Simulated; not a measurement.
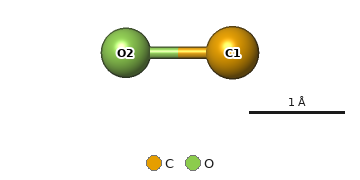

The input geometry (ball-and-stick view, seen on its broad side; atoms are numbered from 1 in the order of the input). Bond lengths as drawn: C–O 1.12 Å.

**Single-point calculation of CO**

- system: CO
- method: RKS PBE0-D4/def2-TZVPPD

The geometry comes from this level: PBE0-D4/def2-TZVP.

### The input
```yaml
crystal:
  periodic: [false, false, false]
  atoms:
    - {symbol: C, position_ang: [0.447406, 0.137469, -3.192137]}
    - {symbol: O, position_ang: [0.623686, -0.913691, -2.837211]}
basis:
  gaussian: {orbitals: "def2-TZVPPD.json"}
hamiltonian: {xc: pbe0, dispersion: d4}
output: {orbitals: {seedname: orbitals}}
```

Hardware: 4 threads of Intel Xeon, 31 GiB of memory available, shared host.

Run as:
```bash
dft run in.yaml --threads 4 --pin off --events-out ev --progress --plain --max-ram 9574MiB
```

### The program's output
```
Functional definition: PBE0
  name "PBE0"
  cite "Adamo & Barone, J. Chem. Phys. 110, 6158 (1999) doi:10.1063/1.478522"
  cite "Perdew, Burke & Ernzerhof, Phys. Rev. Lett. 77, 3865 (1996) doi:10.1103/PhysRevLett.77.3865"
  parent pbe
  parameter a = 0.25
  parameter kappa = 0.804
  parameter beta = 0.06672455060314922
  exchange = (1 - a)*pbe_x(kappa = kappa, mu = beta*pi^2/3) + a*exact_x
  correlation = pbe_c(beta = beta)
358 factors; their error is unknown
mean field evaluation 1: about -3079.4879 eV, gradient 3.3e1 eV
mean field evaluation 2: about -3075.4119 eV, gradient 5.9e1 eV
mean field evaluation 4: about -3081.1663 eV, gradient 6.7e-1 eV
mean field evaluation 8: about -3081.1802 eV, gradient 1.4e-1 eV
mean field -3081.18019395 eV, -113.2312836285 hartree, gradient 7.0e-5 eV, S^2 0.000000; 0 other end points of the search recorded, 0 dependent functions left out
reference -3081.18021939 eV, -113.2312845634 hartree; 7, 7 occupied and 70, 70 virtual orbitals, 358 factors
Total energy: -3081.18881899 eV, -113.2316005932 hartree
```

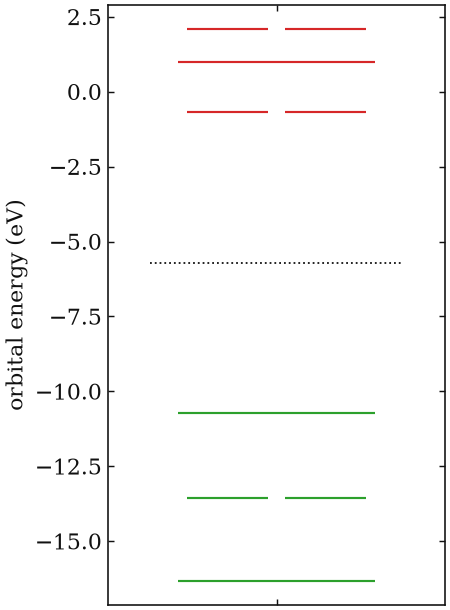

Orbital energies near the frontier; the dotted line parts filled from empty levels, and levels within 0.02 eV of each other stand side by side. Highest filled −10.73 eV, lowest empty −0.67 eV, 10.06 eV apart.

### Key numbers

```csv
quantity,value
outcome,converged
total energy,−3081.1888 eV
mean-field energy,−3081.1802 eV
dispersion energy,−0.0086 eV
SCF solution under orbital rotations,stable
HOMO,−10.73 eV
LUMO,−0.67 eV
peak memory,0.49 GiB
```

Timing: the PBE0-D4/def2-TZVPPD run behind this (2 atoms in its input) took 0.3 s (wall time) on 4 threads of Intel Xeon Platinum 8488C. The machine was shared, and the program was a development build.
